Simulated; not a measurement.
# Neighbours in AuSb₂, shell by shell

AuSb₂, cubic, space group Pa3̄ (No. 205), with a = 6.675 Å. This is the relaxed structure, by PBEsol.

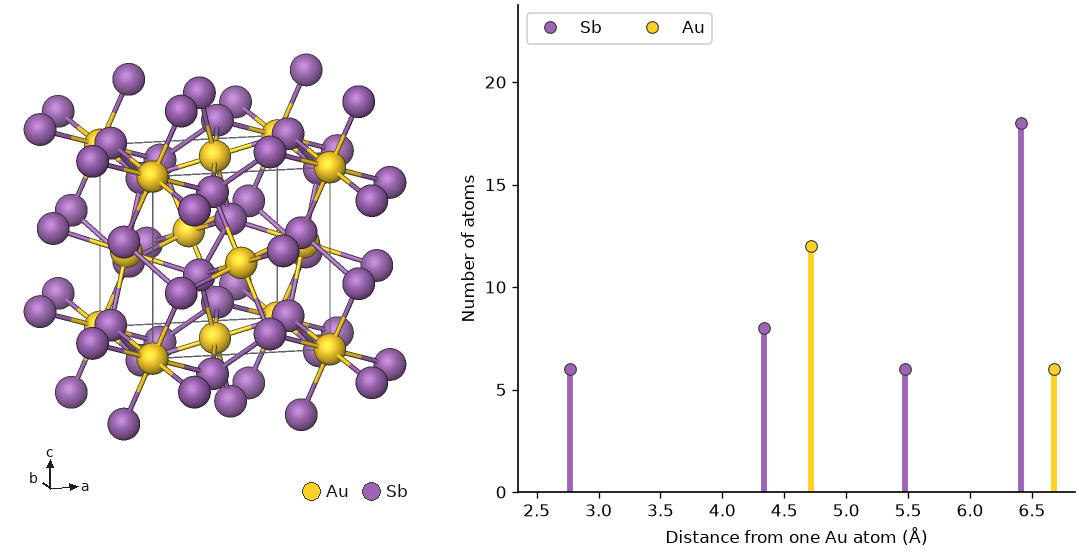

Counting outward from one Au, the atoms come in shells: 6 Sb at 2.77 Å, 8 Sb at 4.34 Å, 12 Au at 4.72 Å and 6 Sb at 5.47 Å. A pair distribution function has its peaks at these distances, each broadened by the atoms' motion. The nearest other Au atoms lie 4.72 Å away, 1.71 times as far as the first shell.

| distance (Å) | element | atoms |
| --- | --- | --- |
| 2.767 | Sb | 6 |
| 4.335 | Sb | 8 |
| 4.720 | Au | 12 |
| 5.471 | Sb | 6 |
| 6.409 | Sb | 18 |
| 6.675 | Au | 6 |

Run time: 75 s on 4 threads of Arm Neoverse V1, shared host (cell relaxation, PBEsol, Sb2Au, 12 atoms, k-mesh 6×6×6, cutoff 420 eV).
